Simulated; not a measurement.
# The band structure of MoS₂

MoS₂, trigonal, space group R3m (No. 160); a = 3.143 Å and c = 18.847 Å. The bands below were taken from a PBEsol calculation by the program (a plane-wave cutoff of 420 eV and 9 × 9 × 9 k-points). Dots are the computed points. Zero is the top of the valence band.

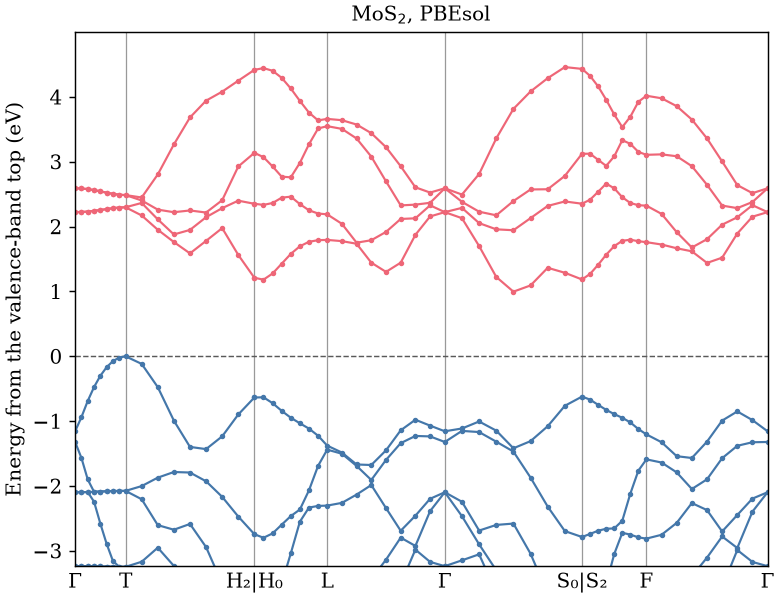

On the lines shown, the highest filled state is at T, the lowest empty one between S₀ and Γ (about 50 % of the way from S₀). The gap between them is 1.00 eV and indirect; the smallest vertical gap is 1.81 eV, at S₀. Gaps from PBEsol tend to fall short of measured ones, often by a third or more. Spin–orbit coupling isn't included.

The run (SCF, dense-mesh levels and bands, from a saved state, PBEsol, MoS2, 3 atoms, k-mesh 9×9×9, cutoff 420 eV, dense mesh 12×12×12) took 3.3 s on 8 threads of Arm Neoverse V2, shared host. The earlier runs whose files it reads are not counted.
